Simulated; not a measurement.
# Run report: SnC$_{16}$Cl$_{4}$, geometry relaxation (part 1 of 4)

The run: geometry relaxation of SnC$_{16}$Cl$_{4}$ (slab, 42 atoms in the cell). Method and program: DFT PBE+D3(BJ), scalar-relativistic, plane waves, PAW, no spin polarisation.

The structure derives from an entry of the Crystallography Open Database. The input holds or restrains some coordinates. Forces given for the steps count only the free coordinates. It belongs to a series of runs on one base structure; here: 2 SnCl4 a cell, flat, over a hollow C-C site.

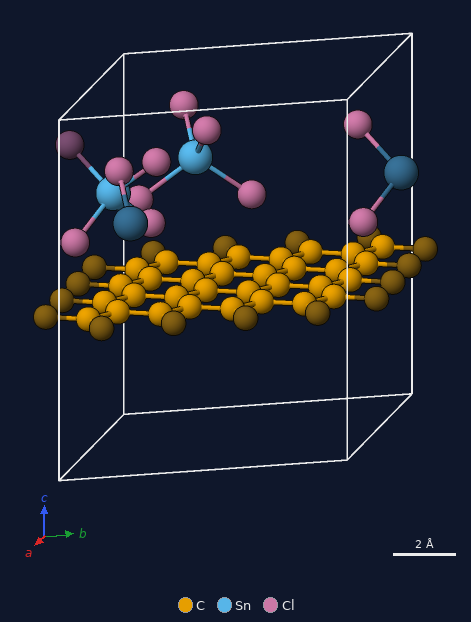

Figure 1. The structure as given in the input (ball-and-stick view of the cell of the calculation, with the vacuum cut short, seen slightly off an axis; neighbours outside the cell are drawn fainter). An atom can appear more than once, as a periodic image.

## Input file
```yaml
crystal:
  lattice:
    - [9.8601980332, 0.0, 0.0]
    - [-4.9300990166, 8.5391819831, 0.0]
    - [0.0, 0.0, 20.6574100064]
  atoms:
    - { symbol: C, position: [0.4166666667, 0.3333333333, 0.3872702337] }
    - { symbol: C, position: [0.4166666667, 0.5833333333, 0.3872702337] }
    - { symbol: C, position: [0.4166666667, 0.8333333333, 0.3872702337] }
    - { symbol: C, position: [0.4166666667, 0.0833333333, 0.3872702337] }
    - { symbol: C, position: [0.6666666667, 0.3333333333, 0.3872702337] }
    - { symbol: C, position: [0.6666666667, 0.5833333333, 0.3872702337] }
    - { symbol: C, position: [0.6666666667, 0.8333333333, 0.3872702337] }
    - { symbol: C, position: [0.6666666667, 0.0833333333, 0.3872702337] }
    - { symbol: C, position: [0.9166666667, 0.3333333333, 0.3872702337] }
    - { symbol: C, position: [0.9166666667, 0.5833333333, 0.3872702337] }
    - { symbol: C, position: [0.9166666667, 0.8333333333, 0.3872702337] }
    - { symbol: C, position: [0.9166666667, 0.0833333333, 0.3872702337] }
    - { symbol: C, position: [0.1666666667, 0.3333333333, 0.3872702337] }
    - { symbol: C, position: [0.1666666667, 0.5833333333, 0.3872702337] }
    - { symbol: C, position: [0.1666666667, 0.8333333333, 0.3872702337] }
    - { symbol: C, position: [0.1666666667, 0.0833333333, 0.3872702337] }
    - { symbol: C, position: [0.3333333333, 0.1666666667, 0.3873481721] }
    - { symbol: C, position: [0.3333333333, 0.4166666667, 0.3873481721] }
    - { symbol: C, position: [0.3333333333, 0.6666666667, 0.3873481721] }
    - { symbol: C, position: [0.3333333333, 0.9166666667, 0.3873481721] }
    - { symbol: C, position: [0.5833333333, 0.1666666667, 0.3873481721] }
    - { symbol: C, position: [0.5833333333, 0.4166666667, 0.3873481721] }
    - { symbol: C, position: [0.5833333333, 0.6666666667, 0.3873481721] }
    - { symbol: C, position: [0.5833333333, 0.9166666667, 0.3873481721] }
    - { symbol: C, position: [0.8333333333, 0.1666666667, 0.3873481721] }
    - { symbol: C, position: [0.8333333333, 0.4166666667, 0.3873481721] }
    - { symbol: C, position: [0.8333333333, 0.6666666667, 0.3873481721] }
    - { symbol: C, position: [0.8333333333, 0.9166666667, 0.3873481721] }
    - { symbol: C, position: [0.0833333333, 0.1666666667, 0.3873481721] }
    - { symbol: C, position: [0.0833333333, 0.4166666667, 0.3873481721] }
    - { symbol: C, position: [0.0833333333, 0.6666666667, 0.3873481721] }
    - { symbol: C, position: [0.0833333333, 0.9166666667, 0.3873481721] }
    - { symbol: Sn, position: [0.635881396, 0.1057531212, 0.5605499432] }
    - { symbol: Cl, position: [0.75, 0.0, 0.4962679253] }
    - { symbol: Cl, position: [0.8238844559, 0.2985745741, 0.6248319611] }
    - { symbol: Cl, position: [0.447892989, -0.0870676898, 0.6248319611] }
    - { symbol: Cl, position: [0.5217774448, 0.2115068844, 0.4962679253] }
    - { symbol: Sn, position: [1.2267248477, 0.2989716177, 0.5682953479] }
    - { symbol: Cl, position: [1.25, 0.5, 0.50401333] }
    - { symbol: Cl, position: [1.0080392087, 0.2097951948, 0.6325773658] }
    - { symbol: Cl, position: [1.4454035169, 0.3881575665, 0.6325773658] }
    - { symbol: Cl, position: [1.2034427256, 0.0979527612, 0.50401333] }
basis:
  ecutwfc: 420
kpoints:
  mp_grid: { grid: [2, 2, 1] }
hamiltonian:
  xc: pbe
  dispersion: d3bj
scf:
  occupations: { method: gaussian, width: 0.05 }
output:
  forces: true
  eigenvalues: true
  write_density: true
  write_potential: true
  elf: true
  volumetric_format: npy
relax:
  adjacent_minimum: "off"
  f_tol: 0.04
  max_steps: 100
  constraints: [{ sites: [0] }]
efield:
  axis: 3
  dipole_correction: true
  ramp_width: 0.04
```

Hardware: 4 threads of Intel Xeon (Sapphire Rapids), 192 GiB of memory available, shared host.

Launched with:
```bash
dft run input.yaml --threads 4 --pin off --max-ram 10240MiB --backend cpu --events-out ev --progress --plain --runs-dir out
```

## Log
```
Engine: dft, x86_64-unknown-linux-gnu
Pseudopotentials: kind: paw
Pseudopotential: C, paw, valence charge 4, recommended cutoff 420 eV (normal), C.paw
Pseudopotential: Sn, paw, valence charge 14, recommended cutoff 420 eV (normal), Sn.paw
Pseudopotential: Cl, paw, valence charge 7, recommended cutoff 420 eV (normal), Cl.paw
Functional definition: PBE
  parameter kappa = 0.804
  parameter beta = 0.06672455060314922
  exchange = pbe_x(kappa = kappa, mu = beta*pi^2/3)
  correlation = pbe_c(beta = beta)
Crystal: 42 atoms, lattice volume = 1739.313 Å³
Basis set: ecut = 420 eV, 34089 PW (Γ), exchange–correlation on 144×144×288 points (8 copies of the dense FFT grid, shifted against one another)
Bands: 148, of which v1, the nominal top of the filled ones, is band 106 counted from 1 (105 counted from 0)
Symmetry: 1 space group operations
Space group: P1 (ITA 1), of the structure as read, at distance tolerance 1.2e-4 Å
k-points: 4
Non-local potential: C, projectors of the file, l = 0: 2, l = 1: 2, l = 2: 1
Non-local potential: Sn, projectors of the file, l = 0: 2, l = 1: 2, l = 2: 2, l = 3: 2
Non-local potential: Cl, projectors of the file, l = 0: 2, l = 1: 2, l = 2: 2
PAW form: soft (Blöchl's): semilocal exchange-correlation on the pseudo side does not see the compensation charge
PAW one-centre angular grid: C, 110 points (default); XC on 64 Gauss nodes
PAW one-centre angular grid: Sn, 590 points (default); XC on 64 Gauss nodes
PAW one-centre angular grid: Cl, 110 points (default); XC on 64 Gauss nodes
Initial density: superposition of atomic densities (neutral atoms: chi_scale 0, normalization atom), corrected by the library's trained network
Initial wavefunctions: pseudopotential atomic-orbital guess
Functional: x = pbe(κ = 0.804, μ = 0.2195149727645171), c = pbe(β = 0.06672455060314922)
SCF iter   1: F=—  HF=-28722.017326 eV  |F-HF|=—  |Δ(HF+E_count)|=         —  Δρ=2.39e-3  dr2=2.64e-1  ethr=1.77e-3  p=-0.478 e·Å  D=-4.97e-2 V/Å  ΔV_dip=1.03 eV  dr2_dipole=4.94e-2  V_vac-E_F(+/−)=5.34/4.31 eV  ⟨swp⟩=7.8  Hψ=3033  notcnv=0  defer=92
efield: sawtooth ramp at fractional position 0.9899 (placed from the atoms, in the widest stretch of the axis that holds none; the zero of the levels goes with the place), width 0.0400; the density the first Hamiltonian is built on has a dipole p = -0.478 e·Å; the dipole correction subtracts the counter field D = -4.97e-2 V/Å, which shifts the + side's vacuum level by +1.03 eV against the − side's; the planar-averaged density in the ramp window peaks in size at 4.6e-5 e/Å³
preconditioner: auto → Resta (q_TF=auto, 1.921 Å⁻¹)  ε∞=1.8  [insulator: Δε(μ)=1.605 eV  Ē_g=14.646 eV  σ=0.050 eV  W_gap=1.00  n_scr=186 (ndim 8)  ℏωp=13.0 eV  f_vac=0.665  D(μ)=0.00/eV (n_scr^D=0)  ε∞_Penn≈1.8  vacuum switching on, ρ_ref=1.6e-2 e/Å³]
SCF iter   2: F=—  HF=-28721.939103 eV  |F-HF|=—  |Δ(HF+E_count)|=   7.82e-2  Δρ=1.37e-3  dr2=4.19e-2  ethr=1.24e-4  p=-0.167 e·Å  D=-1.74e-2 V/Å  ΔV_dip=0.36 eV  dr2_dipole=2.90e-3  V_vac-E_F(+/−)=4.89/4.53 eV  ⟨swp⟩=3.5  Hψ=1023  notcnv=0  defer=147
SCF iter   3: F=—  HF=-28721.934577 eV  |F-HF|=—  |Δ(HF+E_count)|=   4.53e-3  Δρ=6.06e-4  dr2=7.50e-3  ethr=1.98e-5  p=-0.245 e·Å  D=-2.55e-2 V/Å  ΔV_dip=0.53 eV  dr2_dipole=5.68e-4  V_vac-E_F(+/−)=5.00/4.48 eV  ⟨swp⟩=2.0  Hψ=709  notcnv=0  defer=147
SCF iter   4: F=—  HF=-28721.936713 eV  |F-HF|=—  |Δ(HF+E_count)|=   2.14e-3  Δρ=2.89e-4  dr2=1.87e-3  ethr=3.54e-6  p=-0.231 e·Å  D=-2.41e-2 V/Å  ΔV_dip=0.50 eV  dr2_dipole=9.42e-5  V_vac-E_F(+/−)=4.98/4.48 eV  ⟨swp⟩=2.2  Hψ=904  notcnv=0  defer=147
SCF iter   5: F=—  HF=-28721.938066 eV  |F-HF|=—  |Δ(HF+E_count)|=   1.35e-3  Δρ=1.03e-4  dr2=1.85e-4  ethr=8.84e-7  p=-0.220 e·Å  D=-2.29e-2 V/Å  ΔV_dip=0.47 eV  dr2_dipole=8.58e-7  V_vac-E_F(+/−)=4.98/4.50 eV  ⟨swp⟩=2.0  Hψ=709  notcnv=0  defer=147
SCF iter   6: F=—  HF=-28721.938483 eV  |F-HF|=—  |Δ(HF+E_count)|=   4.17e-4  Δρ=3.48e-5  dr2=2.63e-5  ethr=8.71e-8  p=-0.220 e·Å  D=-2.28e-2 V/Å  ΔV_dip=0.47 eV  dr2_dipole=1.69e-7  V_vac-E_F(+/−)=4.98/4.51 eV  ⟨swp⟩=2.5  Hψ=803  notcnv=0  defer=147
SCF iter   7: F=-28721.938506 eV  HF=-28721.938505 eV  |F-HF|=8.17e-7  |Δ(HF+E_count)|=   2.24e-5  Δρ=1.01e-5  dr2=1.47e-6  ethr=1.24e-8  p=-0.219 e·Å  D=-2.28e-2 V/Å  ΔV_dip=0.47 eV  dr2_dipole=1.23e-8  V_vac-E_F(+/−)=4.98/4.51 eV  ⟨swp⟩=42.2  Hψ=8214  notcnv=0
SCF 1 converged in 7 iterations: F = -28721.938506 eV  dr2 = 1.47e-6
  Residual-converged pass: ⟨swp⟩=1.0  Hψ=608  notcnv=0  max |occ|·‖R‖ = 6.9e-9 eV (tolerance 1.0e-8 eV)  dr2=1.47e-6  dr2_onsite=4.26e-8  max |Δocc| = 6.8e-93
  greatest PAW one-centre occupation: 0.992 electrons in one spin orbital (limit 2), on the Sn atom at site 37 (counted from 0), in its partial waves of l = 2
relax step   1: F+E_penalty+E_count = -28721.93850588 eV  Δ(F+E_penalty+E_count) = +0.000e0 eV  max|allowed force component| = 3.913e0 eV/Å  Δτ_max = 0.0000 Å  (7 SCF iters, dr2 threshold 4.00e-5 eV, accepted)
Initial density: handed on by an earlier stage of this run
Initial wavefunctions: those handed on with the density
iter 1 solved again at ethr=1.92e-4 eV; its pass at ethr=3.10e-3 eV (dr2=4.07e-1 eV) is discarded
SCF iter   1: F=—  HF=-28724.813510 eV  |F-HF|=—  |Δ(HF+E_count)|=         —  Δρ=6.11e-3  dr2=4.17e-1  ethr=1.92e-4  p=-0.219 e·Å  D=-2.28e-2 V/Å  ΔV_dip=0.47 eV  dr2_dipole=1.81e-3  V_vac-E_F(+/−)=4.96/4.48 eV  ⟨swp⟩=2.0  Hψ=2314  notcnv=0  defer=147
efield: sawtooth ramp at fractional position 0.9899 (handed on by an earlier solve), width 0.0400; the density the first Hamiltonian is built on has a dipole p = -0.219 e·Å; the dipole correction subtracts the counter field D = -2.28e-2 V/Å, which shifts the + side's vacuum level by +0.47 eV against the − side's; the planar-averaged density in the ramp window peaks in size at 6.1e-8 e/Å³
preconditioner: auto → Resta (q_TF=auto, 1.921 Å⁻¹)  ε∞=1.9  [insulator: Δε(μ)=1.640 eV  Ē_g=13.185 eV  σ=0.050 eV  W_gap=1.00  n_scr=186 (ndim 8)  ℏωp=12.3 eV  f_vac=0.659  D(μ)=0.00/eV (n_scr^D=0)  ε∞_Penn≈1.9  vacuum switching on, ρ_ref=1.3e-2 e/Å³]
SCF iter   2: F=—  HF=-28724.708538 eV  |F-HF|=—  |Δ(HF+E_count)|=   1.05e-1  Δρ=2.54e-3  dr2=5.12e-2  ethr=1.92e-4  p=-0.175 e·Å  D=-1.82e-2 V/Å  ΔV_dip=0.38 eV  dr2_dipole=2.68e-4  V_vac-E_F(+/−)=4.96/4.58 eV  ⟨swp⟩=2.0  Hψ=741  notcnv=0  defer=147
SCF iter   3: F=—  HF=-28724.701753 eV  |F-HF|=—  |Δ(HF+E_count)|=   6.79e-3  Δρ=8.78e-4  dr2=7.34e-3  ethr=2.41e-5  p=-0.201 e·Å  D=-2.09e-2 V/Å  ΔV_dip=0.43 eV  dr2_dipole=7.86e-5  V_vac-E_F(+/−)=4.93/4.49 eV  ⟨swp⟩=2.0  Hψ=660  notcnv=0  defer=147
SCF iter   4: F=—  HF=-28724.701696 eV  |F-HF|=—  |Δ(HF+E_count)|=   5.70e-5  Δρ=1.95e-4  dr2=1.40e-3  ethr=3.46e-6  p=-0.226 e·Å  D=-2.35e-2 V/Å  ΔV_dip=0.49 eV  dr2_dipole=6.13e-5  V_vac-E_F(+/−)=4.95/4.47 eV  ⟨swp⟩=2.0  Hψ=831  notcnv=0  defer=147
SCF iter   5: F=—  HF=-28724.701493 eV  |F-HF|=—  |Δ(HF+E_count)|=   2.03e-4  Δρ=7.31e-5  dr2=1.19e-4  ethr=6.58e-7  p=-0.217 e·Å  D=-2.25e-2 V/Å  ΔV_dip=0.47 eV  dr2_dipole=2.61e-6  V_vac-E_F(+/−)=4.94/4.47 eV  ⟨swp⟩=2.0  Hψ=801  notcnv=0  defer=147
SCF iter   6: F=-28724.701499 eV  HF=-28724.701504 eV  |F-HF|=4.83e-6  |Δ(HF+E_count)|=   1.08e-5  Δρ=2.82e-5  dr2=1.63e-5  ethr=4.72e-8  p=-0.218 e·Å  D=-2.27e-2 V/Å  ΔV_dip=0.47 eV  dr2_dipole=5.11e-7  V_vac-E_F(+/−)=4.94/4.47 eV  ⟨swp⟩=26.2  Hψ=7017  notcnv=0
SCF 2 converged in 6 iterations: F = -28724.701499 eV  dr2 = 1.63e-5
  greatest PAW one-centre occupation: 0.993 electrons in one spin orbital (limit 2), on the Sn atom at site 37 (counted from 0), in its partial waves of l = 2
relax step   2: F+E_penalty+E_count = -28724.70149895 eV  Δ(F+E_penalty+E_count) = -2.763e0 eV  max|allowed force component| = 1.852e0 eV/Å  Δτ_max = 0.1949 Å  (6 SCF iters, dr2 threshold 1.00e-4 eV, accepted)
[... from here on the SCF iterations and repeated set-up lines of each step are left out, up to the last step ...]
SCF 3 converged in 6 iterations: F = -28726.269950 eV  dr2 = 2.15e-5
relax step   3: F+E_penalty+E_count = -28726.26995027 eV  Δ(F+E_penalty+E_count) = -1.568e0 eV  max|allowed force component| = 7.341e-1 eV/Å  Δτ_max = 0.1948 Å  (6 SCF iters, dr2 threshold 1.00e-4 eV, accepted)
SCF 4 converged in 5 iterations: F = -28726.872723 eV  dr2 = 6.55e-5
relax step   4: F+E_penalty+E_count = -28726.87272343 eV  Δ(F+E_penalty+E_count) = -6.028e-1 eV  max|allowed force component| = 4.977e-1 eV/Å  Δτ_max = 0.1949 Å  (5 SCF iters, dr2 threshold 8.46e-5 eV, accepted)
SCF 5 converged in 6 iterations: F = -28727.213548 eV  dr2 = 1.05e-5
relax step   5: F+E_penalty+E_count = -28727.21354764 eV  Δ(F+E_penalty+E_count) = -3.408e-1 eV  max|allowed force component| = 2.923e-1 eV/Å  Δτ_max = 0.1949 Å  (6 SCF iters, dr2 threshold 3.89e-5 eV, accepted)
SCF 6 converged in 6 iterations: F = -28727.455093 eV  dr2 = 1.08e-5
relax step   6: F+E_penalty+E_count = -28727.45509250 eV  Δ(F+E_penalty+E_count) = -2.415e-1 eV  max|allowed force component| = 2.401e-1 eV/Å  Δτ_max = 0.2000 Å  (6 SCF iters, dr2 threshold 2.95e-5 eV, accepted)
SCF 7 converged in 6 iterations: F = -28727.637032 eV  dr2 = 1.21e-5
relax step   7: F+E_penalty+E_count = -28727.63703229 eV  Δ(F+E_penalty+E_count) = -1.819e-1 eV  max|allowed force component| = 1.695e-1 eV/Å  Δτ_max = 0.2000 Å  (6 SCF iters, dr2 threshold 1.99e-5 eV, accepted)
SCF 8 converged in 6 iterations: F = -28727.783429 eV  dr2 = 1.05e-5
relax step   8: F+E_penalty+E_count = -28727.78342867 eV  Δ(F+E_penalty+E_count) = -1.464e-1 eV  max|allowed force component| = 1.357e-1 eV/Å  Δτ_max = 0.2000 Å  (6 SCF iters, dr2 threshold 1.43e-5 eV, accepted)
SCF 9 converged in 8 iterations: F = -28727.884559 eV  dr2 = 8.65e-8
relax step   9: F+E_penalty+E_count = -28727.88455869 eV  Δ(F+E_penalty+E_count) = -1.011e-1 eV  max|allowed force component| = 1.008e-1 eV/Å  Δτ_max = 0.1949 Å  (8 SCF iters, dr2 threshold 9.17e-6 eV, accepted)
SCF 10 converged in 8 iterations: F = -28727.946653 eV  dr2 = 6.46e-8
relax step  10: F+E_penalty+E_count = -28727.94665263 eV  Δ(F+E_penalty+E_count) = -6.209e-2 eV  max|allowed force component| = 5.087e-2 eV/Å  Δτ_max = 0.2000 Å  (8 SCF iters, dr2 threshold 5.62e-6 eV, accepted)
SCF 11 converged in 11 iterations: F = -28727.978881 eV  dr2 = 1.02e-10
relax step  11: F+E_penalty+E_count = -28727.97888076 eV  Δ(F+E_penalty+E_count) = -3.223e-2 eV  max|allowed force component| = 7.787e-2 eV/Å  Δτ_max = 0.2000 Å  (11 SCF iters, accepted)
SCF 12 converged in 8 iterations: F = -28727.977112 eV  dr2 = 7.52e-8
relax step  12: F+E_penalty+E_count = -28727.97711205 eV  Δ(F+E_penalty+E_count) = +1.769e-3 eV  max|allowed force component| = 1.272e-1 eV/Å  Δτ_max = 0.1946 Å  (8 SCF iters, rejected (line search))
SCF 13 converged in 8 iterations: F = -28727.987419 eV  dr2 = 1.66e-8
relax step  13: F+E_penalty+E_count = -28727.98741895 eV  Δ(F+E_penalty+E_count) = -8.538e-3 eV  max|allowed force component| = 3.171e-2 eV/Å  Δτ_max = 0.0945 Å  (8 SCF iters, accepted)
SCF iter   1: F=—  HF=-28728.031870 eV  |F-HF|=—  |Δ(HF+E_count)|=         —  Δρ=3.57e-3  dr2=1.49e-1  ethr=4.87e-4  p=-0.051 e·Å  D=-5.33e-3 V/Å  ΔV_dip=0.11 eV  dr2_dipole=3.58e-3  V_vac-E_F(+/−)=4.96/4.85 eV  ⟨swp⟩=5.0  Hψ=1600  notcnv=0  defer=147
efield: sawtooth ramp at fractional position 0.9899 (handed on by an earlier solve), width 0.0400; the density the first Hamiltonian is built on has a dipole p = -0.051 e·Å; the dipole correction subtracts the counter field D = -5.33e-3 V/Å, which shifts the + side's vacuum level by +0.11 eV against the − side's; the planar-averaged density in the ramp window peaks in size at 1.5e-7 e/Å³
preconditioner: auto → Resta (q_TF=auto, 1.921 Å⁻¹)  ε∞=1.9  [insulator: Δε(μ)=0.836 eV  Ē_g=12.960 eV  σ=0.050 eV  W_gap=1.00  n_scr=186 (ndim 8)  ℏωp=12.3 eV  f_vac=0.633  D(μ)=0.00/eV (n_scr^D=0)  ε∞_Penn≈1.9  vacuum switching on, ρ_ref=1.2e-2 e/Å³]
SCF iter   2: F=—  HF=-28727.993141 eV  |F-HF|=—  |Δ(HF+E_count)|=   3.87e-2  Δρ=1.47e-3  dr2=1.65e-2  ethr=7.05e-5  p=-0.124 e·Å  D=-1.29e-2 V/Å  ΔV_dip=0.27 eV  dr2_dipole=1.07e-3  V_vac-E_F(+/−)=5.02/4.75 eV  ⟨swp⟩=2.0  Hψ=954  notcnv=0  defer=151
SCF iter   3: F=—  HF=-28727.990697 eV  |F-HF|=—  |Δ(HF+E_count)|=   2.44e-3  Δρ=5.35e-4  dr2=2.54e-3  ethr=7.77e-6  p=-0.059 e·Å  D=-6.18e-3 V/Å  ΔV_dip=0.13 eV  dr2_dipole=1.39e-6  V_vac-E_F(+/−)=4.96/4.83 eV  ⟨swp⟩=2.0  Hψ=652  notcnv=0  defer=151
SCF iter   4: F=—  HF=-28727.990677 eV  |F-HF|=—  |Δ(HF+E_count)|=   2.02e-5  Δρ=9.77e-5  dr2=3.21e-4  ethr=1.20e-6  p=-0.056 e·Å  D=-5.78e-3 V/Å  ΔV_dip=0.12 eV  dr2_dipole=3.50e-5  V_vac-E_F(+/−)=4.97/4.85 eV  ⟨swp⟩=2.0  Hψ=790  notcnv=0  defer=151
SCF iter   5: F=—  HF=-28727.990602 eV  |F-HF|=—  |Δ(HF+E_count)|=   7.44e-5  Δρ=3.53e-5  dr2=1.72e-5  ethr=1.52e-7  p=-0.047 e·Å  D=-4.93e-3 V/Å  ΔV_dip=0.10 eV  dr2_dipole=3.75e-7  V_vac-E_F(+/−)=4.95/4.85 eV  ⟨swp⟩=2.0  Hψ=772  notcnv=0  defer=151
SCF iter   6: F=—  HF=-28727.990740 eV  |F-HF|=—  |Δ(HF+E_count)|=   1.37e-4  Δρ=1.07e-5  dr2=2.12e-6  ethr=8.14e-9  p=-0.048 e·Å  D=-4.98e-3 V/Å  ΔV_dip=0.10 eV  dr2_dipole=1.21e-8  V_vac-E_F(+/−)=4.96/4.85 eV  ⟨swp⟩=2.0  Hψ=857  notcnv=0  defer=151
SCF iter   7: F=—  HF=-28727.990740 eV  |F-HF|=—  |Δ(HF+E_count)|=   8.29e-7  Δρ=4.34e-6  dr2=8.93e-7  ethr=9.98e-10  p=-0.048 e·Å  D=-4.99e-3 V/Å  ΔV_dip=0.10 eV  dr2_dipole=3.57e-10  V_vac-E_F(+/−)=4.96/4.85 eV  ⟨swp⟩=2.0  Hψ=706  notcnv=0  defer=151
SCF iter   8: F=-28727.990740 eV  HF=-28727.990740 eV  |F-HF|=7.83e-9  |Δ(HF+E_count)|=   9.31e-8  Δρ=1.01e-6  dr2=1.34e-8  ethr=4.72e-11  p=-0.048 e·Å  D=-4.99e-3 V/Å  ΔV_dip=0.10 eV  dr2_dipole=2.79e-13  V_vac-E_F(+/−)=4.96/4.85 eV  ⟨swp⟩=20.0  Hψ=5417  notcnv=0
SCF 14 converged in 8 iterations: F = -28727.990740 eV  dr2 = 1.34e-8
relax step  14: F+E_penalty+E_count = -28727.99074034 eV  Δ(F+E_penalty+E_count) = -3.321e-3 eV  max|allowed force component| = 2.351e-2 eV/Å  Δτ_max = 0.0975 Å  (8 SCF iters, accepted)
```

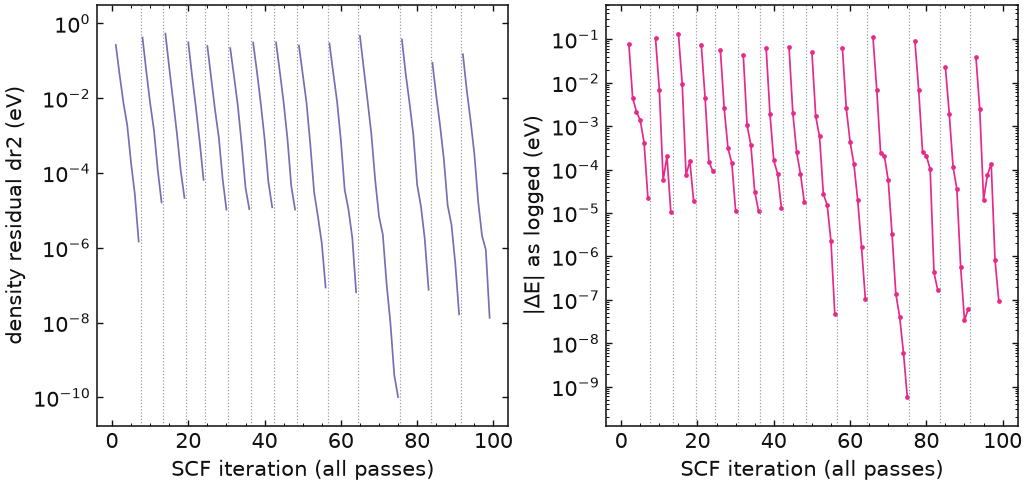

Figure 2. Convergence of the self-consistent field: density residual dr2 and size of the energy change against the SCF iteration. The dotted lines part the SCF passes of the relaxation: geometry steps, rejected trials and re-solves on a re-selected basis. The 14 passes take 5 to 11 iterations each, 99 in all.

Timing: the PBE+D3(BJ) relaxation behind this (42 atoms in its input) needed 7.1 min on 4 threads of Intel Xeon Platinum 8488C (Sapphire Rapids). The machine was shared, and the program was a development build.
